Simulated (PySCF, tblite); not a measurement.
# C2H radical: changes of charge, EPR parameters, NMR shifts, electronic excitations

Wanted: changes of charge, EPR parameters, NMR shifts, electronic excitations for C2H radical (`[C]#C`).

Computed with tblite 0.8.0 and PySCF 2.14.0 and routines of our own; the level stands in each step. Atoms count from 0.

1 further run of the same task is left out (for a known fault of the program).

**What is known from experiment.**

For the free radical in its $X\,^2\Sigma^+$ ground state, the proton hyperfine constants are $b_F = 44.4788 \pm 0.0082$ MHz and $c = 12.239 \pm 0.023$ MHz (one standard deviation), from a fit of radio lines of cold prestellar cores together with earlier laboratory lines [1]. Both are effective values of the vibrational ground state, not of the equilibrium geometry. The first corresponds to the isotropic coupling; the second is the Frosch–Foley constant, and the axial component of the traceless dipolar tensor is two thirds of it.

The bending fundamental, quoted from earlier infrared work, is $371.6034 \pm 0.0004$ cm$^{-1}$ [2].

Diode laser absorption of the gas, after 193 nm photolysis of CF$_3$C$_2$H in argon, places $^2\Sigma^+$ levels at 6695.678 and 7088 cm$^{-1}$ and a $^2\Pi$ level at 7110 cm$^{-1}$ [2]. Their symmetries follow from rotational and fine structure, their vibronic character from comparison with published calculations [2]. Because they mix the $X$ and $A$ electronic states, they test a vibronic treatment of coupled surfaces, not harmonic frequencies or vertical excitation energies.

A strong band at 7064 cm$^{-1}$ in solid neon, also quoted from earlier work, has been attributed to a $^2\Pi$ and a $^2\Sigma^+$ band together [2]. It lies 24 and 46 cm$^{-1}$ below the two upper gas-phase levels, which are the better reference for the free molecule.

Sources

[1] "CCH in prestellar cores" (2009, arXiv:0908.1176)
[2] "The near-infrared spectrum of ethynyl radical" (2016, arXiv:1608.02624)

The runs below aren't set against these values.

## (1) The starting structure

3 atoms, charge 0, multiplicity 2; geometry from: start built from the parent or by distance geometry.

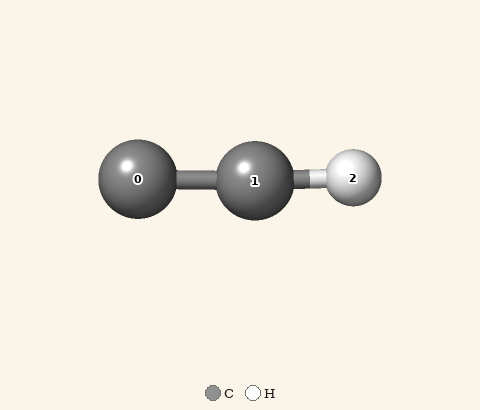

The starting geometry (carbon grey, hydrogen white).

## (2) Optimising the geometry with GFN2-xTB

The job: settings as JSON, then the geometry in Å.

```
{"job": {"kind": "relax", "xc": "GFN2-xTB", "basis": "xTB"}, "charge": 0, "multiplicity": 2}
C      1.165800     0.238300    -0.005300
C     -0.058800     0.101500    -0.023000
H     -1.084000    -0.034500     0.003200
```

Run with:

```bash
$ OMP_NUM_THREADS=1 python redox_run.py task.json out
```

The driver reads the jobs from task.json and runs them one after another.

What it wrote:

```text
step      E/eV     max force
  0    -124.47620    4.861
  1    -124.02586   14.084
  2    -124.56576    1.031
  3    -124.57029    0.281
  4    -124.57073    0.045
  5    -124.57077    0.036
  6    -124.57088    0.046
  7    -124.57098    0.062
  8    -124.57109    0.048
  9    -124.57112    0.017
 10    -124.57112    0.002
```

Along the way: (the energy doesn't fall at every step)

```csv
step,energy from step 0 (eV),largest force (eV/Å)
0,0.0000,4.8606
1,0.4503,14.0842
2,-0.0896,1.0311
3,-0.0941,0.2806
4,-0.0945,0.0453
5,-0.0946,0.0364
6,-0.0947,0.0463
7,-0.0948,0.0615
8,-0.0949,0.0483
9,-0.0949,0.0173
10,-0.0949,0.0020
```

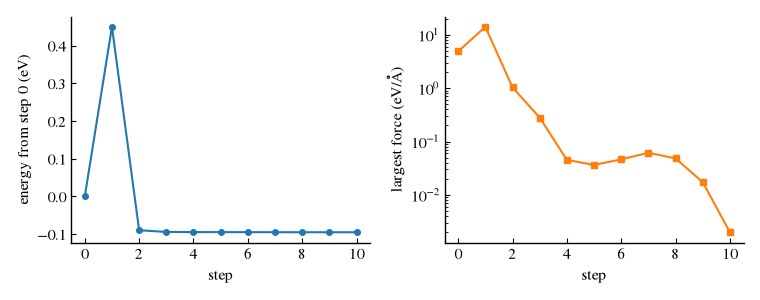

Energy and largest force along the relaxation.

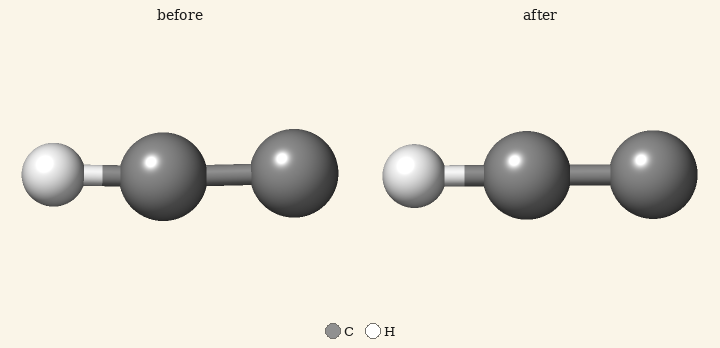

The geometry before (left) and after (right).

Close pairs (by a distance rule), those that changed most:

```csv
bond,before (Å),after (Å),change (Å)
C0–C1,1.232,1.192,-0.040
C1–H2,1.035,1.059,+0.024
```

The next job starts from the end point, and lists it.

## (3) Infrared spectrum with GFN2-xTB

The job: settings as JSON, then the geometry in Å.

```
{"job": {"kind": "ir", "xc": "GFN2-xTB", "basis": "xTB"}, "charge": 0, "multiplicity": 2}
C      1.146912     0.239797    -0.012510
C     -0.036334     0.096336    -0.007996
H     -1.087617    -0.030803    -0.004601
```

What it wrote:

```text
mode    cm-1     km/mol
  1     396.7      5.53
  2     396.7      5.53
  3    2203.8      0.65
  4    3231.9     27.01
ZPE 37.258  H(298)-E 47.577  G(298)-E -15.687 kJ/mol  S 212.19 J/(mol K)
```

The strongest bands and the atoms that carry them (share of the mass-weighted mode):

```csv
cm⁻¹,km/mol,atoms
397,5.5,"H2 73 %, C1 22 %"
397,5.5,"H2 73 %, C1 22 %"
2204,0.7,"C0 51 %, C1 39 %, H2 10 %"
3232,27.0,"H2 86 %, C1 13 %"
```

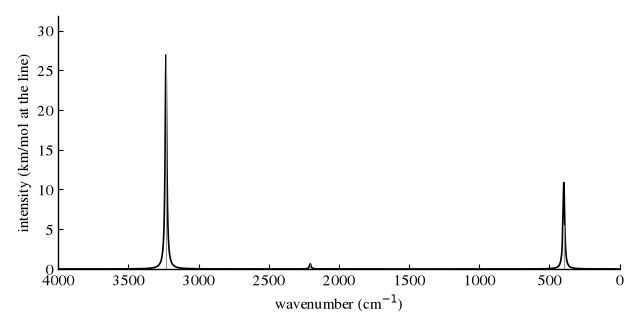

The infrared spectrum from these modes, unscaled. Lines are broadened to a width of 14 cm⁻¹ (Lorentzian).

## (4) Single point (C2H radical): PBE0-D3(BJ)/ma-def2-TZVP

Geometry: GFN2-xTB.

The job: settings as JSON, then the geometry in Å.

```
{"job": {"kind": "sp", "xc": "PBE0", "basis": "ma-def2-TZVP", "d3": "d3bj", "grid": 2}, "charge": 0, "multiplicity": 2}
C      1.146912     0.239797    -0.012510
C     -0.036334     0.096336    -0.007996
H     -1.087617    -0.030803    -0.004601
```

What it wrote:

```text
coarse grid: 2792 points
cycle   1  E = -76.5088771038  dE =  2.001e-01  |g| = 2.419e-01  |ddm| = 1.101e+00
cycle   2  E = -76.4868573340  dE =  2.202e-02  |g| = 3.201e-01  |ddm| = 4.030e-01
cycle   3  E = -76.5332659617  dE = -4.641e-02  |g| = 1.095e-01  |ddm| = 2.027e-01
cycle   4  E = -76.5397531836  dE = -6.487e-03  |g| = 1.773e-02  |ddm| = 6.682e-02
cycle   5  E = -76.5401494713  dE = -3.963e-04  |g| = 6.525e-03  |ddm| = 2.177e-02
cycle   6  E = -76.5402970433  dE = -1.476e-04  |g| = 3.884e-03  |ddm| = 1.348e-02
cycle   7  E = -76.5403821332  dE = -8.509e-05  |g| = 7.128e-04  |ddm| = 1.850e-02
cycle   8  E = -76.5403842025  dE = -2.069e-06  |g| = 1.318e-04  |ddm| = 3.016e-03
final grid: 27792 points
cycle   9  E = -76.5369457599  dE = -1.055e-05  |g| = 1.685e-03  |ddm| = 2.096e-02
cycle  10  E = -76.5369454886  dE =  2.713e-07  |g| = 1.832e-03  |ddm| = 2.166e-03
cycle  11  E = -76.5369468643  dE = -1.376e-06  |g| = 7.017e-04  |ddm| = 1.189e-03
cycle  12  E = -76.5369471237  dE = -2.594e-07  |g| = 8.944e-05  |ddm| = 4.177e-04
cycle  13  E = -76.5369471281  dE = -4.467e-09  |g| = 1.145e-05  |ddm| = 6.925e-05
converged SCF energy = -76.5369471281
```

It took 1.4 s on 1 thread of Intel Xeon Platinum 8488C, shared host.

## (5) Single point (C₂H+): PBE0-D3(BJ)/ma-def2-TZVP

Geometry: GFN2-xTB, that of another charge or spin state.

The job: settings as JSON, then the geometry in Å.

```
{"job": {"kind": "sp", "xc": "PBE0", "basis": "ma-def2-TZVP", "d3": "d3bj", "grid": 2}, "charge": 1, "multiplicity": 1}
C      1.146912     0.239797    -0.012510
C     -0.036334     0.096336    -0.007996
H     -1.087617    -0.030803    -0.004601
```

What it wrote:

```text
coarse grid: 2792 points
cycle   1  E = -75.9099938327  dE =  7.989e-01  |g| = 5.444e-01  |ddm| = 1.583e+00
cycle   2  E = -75.5371553510  dE =  3.728e-01  |g| = 1.262e+00  |ddm| = 1.515e+00
cycle   3  E = -75.9962385979  dE = -4.591e-01  |g| = 1.553e-01  |ddm| = 1.460e+00
cycle   4  E = -76.0018818012  dE = -5.643e-03  |g| = 7.247e-02  |ddm| = 1.398e-01
cycle   5  E = -76.0031635926  dE = -1.282e-03  |g| = 1.811e-02  |ddm| = 5.434e-02
cycle   6  E = -76.0036046949  dE = -4.411e-04  |g| = 1.251e-02  |ddm| = 5.094e-02
cycle   7  E = -76.0034408704  dE =  1.638e-04  |g| = 1.074e-02  |ddm| = 1.955e-02
cycle   8  E = -76.0029679345  dE =  4.729e-04  |g| = 9.955e-03  |ddm| = 1.122e-01
cycle   9  E = -76.0029867393  dE = -1.880e-05  |g| = 5.514e-03  |ddm| = 4.248e-03
cycle  10  E = -76.0029950400  dE = -8.301e-06  |g| = 9.190e-04  |ddm| = 4.498e-03
final grid: 27792 points
cycle  11  E = -75.9996689188  dE = -3.794e-06  |g| = 5.197e-03  |ddm| = 1.758e-02
cycle  12  E = -75.9996376600  dE =  3.126e-05  |g| = 1.229e-02  |ddm| = 8.331e-03
cycle  13  E = -75.9996760918  dE = -3.843e-05  |g| = 9.015e-04  |ddm| = 6.190e-03
cycle  14  E = -75.9996774893  dE = -1.398e-06  |g| = 7.331e-04  |ddm| = 2.524e-03
cycle  15  E = -75.9996758792  dE =  1.610e-06  |g| = 4.409e-04  |ddm| = 3.445e-03
cycle  16  E = -75.9996750317  dE =  8.475e-07  |g| = 1.476e-05  |ddm| = 4.851e-03
cycle  17  E = -75.9996750316  dE =  8.259e-11  |g| = 3.126e-06  |ddm| = 7.488e-05
converged SCF energy = -75.9996750316
```

Wall time 0.85 s (1 thread of Intel Xeon Platinum 8488C, shared host).

## (6) Geometry optimisation with GFN2-xTB

This step treats C₂H+, `[C+]#C`.

The job: settings as JSON, then the geometry in Å.

```
{"job": {"kind": "relax", "xc": "GFN2-xTB", "basis": "xTB"}, "charge": 1, "multiplicity": 1}
C      1.163200     0.233700    -0.017800
C     -0.047100     0.105000    -0.031000
H     -1.070200    -0.038400    -0.001400
```

What it wrote:

```text
step      E/eV     max force
  0    -108.31958    6.981
  1    -107.38652   21.760
  2    -108.50847    1.515
  3    -108.51624    0.447
  4    -108.51703    0.051
  5    -108.51708    0.052
  6    -108.51766    0.026
  7    -108.51767    0.013
  8    -108.51768    0.000
```

Step by step: (the energy doesn't fall at every step)

```csv
step,energy from step 0 (eV),largest force (eV/Å)
0,0.0000,6.9811
1,0.9331,21.7603
2,-0.1889,1.5148
3,-0.1967,0.4472
4,-0.1975,0.0508
5,-0.1975,0.0520
6,-0.1981,0.0263
7,-0.1981,0.0132
8,-0.1981,0.0000
```

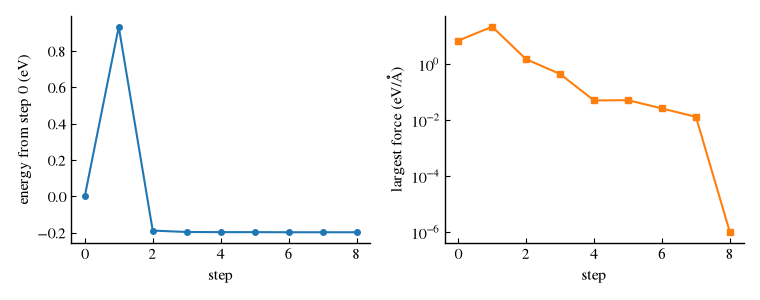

Energy and force, step by step.

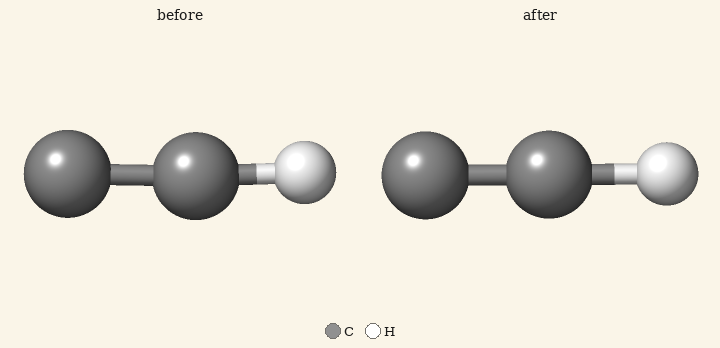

Before and after, at one scale.

Close pairs (by a distance rule), those that changed most:

```csv
bond,before (Å),after (Å),change (Å)
C1–H2,1.034,1.117,+0.084
C0–C1,1.217,1.174,-0.044
```

The end geometry stands in the next job.

## (7) Vibrational analysis with GFN2-xTB

The job: settings as JSON, then the geometry in Å.

```
{"job": {"kind": "ir", "xc": "GFN2-xTB", "basis": "xTB"}, "charge": 1, "multiplicity": 1}
C      1.161558     0.239931    -0.025374
C     -0.003366     0.097812    -0.016604
H     -1.112269    -0.037489    -0.008236
```

What it wrote:

```text
mode    cm-1     km/mol
  1     427.9     58.05
  2     428.0     58.01
  3    2220.2     32.18
  4    2705.7    972.88
ZPE 34.583  H(298)-E 44.746  G(298)-E -16.502 kJ/mol  S 205.43 J/(mol K)
```

Which atoms move in the most intense modes:

```csv
cm⁻¹,km/mol,atoms
428,58.0,"H2 72 %, C1 23 %"
428,58.0,"H2 72 %, C1 23 %"
2220,32.2,"C0 45 %, H2 29 %, C1 26 %"
2706,972.9,"H2 67 %, C1 26 %"
```

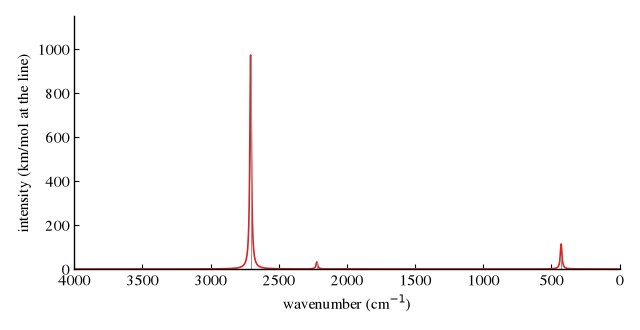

The infrared spectrum from these modes, unscaled. Lines are broadened to a width of 14 cm⁻¹ (Lorentzian).

## (8) Single point (C2H radical): PBE0-D3(BJ)/ma-def2-TZVP

Geometry: GFN2-xTB, that of another charge or spin state.

The job: settings as JSON, then the geometry in Å.

```
{"job": {"kind": "sp", "xc": "PBE0", "basis": "ma-def2-TZVP", "d3": "d3bj", "grid": 2}, "charge": 0, "multiplicity": 2}
C      1.161558     0.239931    -0.025374
C     -0.003366     0.097812    -0.016604
H     -1.112269    -0.037489    -0.008236
```

What it wrote:

```text
coarse grid: 2792 points
cycle   1  E = -76.5052342375  dE =  2.060e-01  |g| = 2.450e-01  |ddm| = 1.113e+00
cycle   2  E = -76.4958562956  dE =  9.378e-03  |g| = 2.824e-01  |ddm| = 3.964e-01
cycle   3  E = -76.5302440102  dE = -3.439e-02  |g| = 1.112e-01  |ddm| = 1.854e-01
cycle   4  E = -76.5367616416  dE = -6.518e-03  |g| = 1.948e-02  |ddm| = 6.861e-02
cycle   5  E = -76.5371684501  dE = -4.068e-04  |g| = 6.328e-03  |ddm| = 2.197e-02
cycle   6  E = -76.5373037566  dE = -1.353e-04  |g| = 3.633e-03  |ddm| = 1.308e-02
cycle   7  E = -76.5373732308  dE = -6.947e-05  |g| = 6.614e-04  |ddm| = 1.644e-02
cycle   8  E = -76.5373749185  dE = -1.688e-06  |g| = 1.393e-04  |ddm| = 2.634e-03
final grid: 27792 points
cycle   9  E = -76.5338825985  dE = -8.625e-06  |g| = 1.408e-03  |ddm| = 2.208e-02
cycle  10  E = -76.5338824270  dE =  1.716e-07  |g| = 1.522e-03  |ddm| = 1.913e-03
cycle  11  E = -76.5338834061  dE = -9.792e-07  |g| = 5.480e-04  |ddm| = 9.854e-04
cycle  12  E = -76.5338835600  dE = -1.539e-07  |g| = 9.459e-05  |ddm| = 3.483e-04
cycle  13  E = -76.5338835650  dE = -4.910e-09  |g| = 9.560e-06  |ddm| = 6.840e-05
converged SCF energy = -76.5338835650
```

Run time: 1.2 s. Hardware: 1 thread of Intel Xeon Platinum 8488C, shared host.

## (9) Single point (C₂H+, [C+]#C): PBE0-D3(BJ)/ma-def2-TZVP

Geometry: GFN2-xTB.

The job: settings as JSON, then the geometry in Å.

```
{"job": {"kind": "sp", "xc": "PBE0", "basis": "ma-def2-TZVP", "d3": "d3bj", "grid": 2}, "charge": 1, "multiplicity": 1}
C      1.161558     0.239931    -0.025374
C     -0.003366     0.097812    -0.016604
H     -1.112269    -0.037489    -0.008236
```

What it wrote:

```text
coarse grid: 2792 points
cycle   1  E = -75.9185697227  dE =  7.927e-01  |g| = 5.243e-01  |ddm| = 1.591e+00
cycle   2  E = -75.5637139131  dE =  3.549e-01  |g| = 1.217e+00  |ddm| = 1.498e+00
cycle   3  E = -75.9952823025  dE = -4.316e-01  |g| = 1.644e-01  |ddm| = 1.447e+00
cycle   4  E = -76.0017377553  dE = -6.455e-03  |g| = 7.312e-02  |ddm| = 1.446e-01
cycle   5  E = -76.0029803613  dE = -1.243e-03  |g| = 2.040e-02  |ddm| = 5.386e-02
cycle   6  E = -76.0032663930  dE = -2.860e-04  |g| = 8.420e-03  |ddm| = 3.557e-02
cycle   7  E = -76.0034706937  dE = -2.043e-04  |g| = 1.081e-02  |ddm| = 2.848e-02
cycle   8  E = -76.0029040977  dE =  5.666e-04  |g| = 8.749e-03  |ddm| = 1.190e-01
cycle   9  E = -76.0029099540  dE = -5.856e-06  |g| = 4.102e-03  |ddm| = 1.799e-02
cycle  10  E = -76.0029143523  dE = -4.398e-06  |g| = 1.117e-03  |ddm| = 3.892e-03
final grid: 27792 points
cycle  11  E = -75.9995398640  dE = -1.261e-06  |g| = 5.261e-03  |ddm| = 1.560e-02
cycle  12  E = -75.9995066703  dE =  3.319e-05  |g| = 1.262e-02  |ddm| = 8.547e-03
cycle  13  E = -75.9995472224  dE = -4.055e-05  |g| = 6.782e-04  |ddm| = 6.261e-03
cycle  14  E = -75.9995481188  dE = -8.964e-07  |g| = 5.786e-04  |ddm| = 1.992e-03
cycle  15  E = -75.9995472455  dE =  8.733e-07  |g| = 4.265e-04  |ddm| = 2.110e-03
cycle  16  E = -75.9995462620  dE =  9.835e-07  |g| = 2.211e-05  |ddm| = 5.526e-03
cycle  17  E = -75.9995462617  dE =  3.022e-10  |g| = 4.008e-06  |ddm| = 1.419e-04
converged SCF energy = -75.9995462617
```

Wall time 0.84 s (1 thread of Intel Xeon Platinum 8488C, shared host).

(Continued in part 2 of 4.)
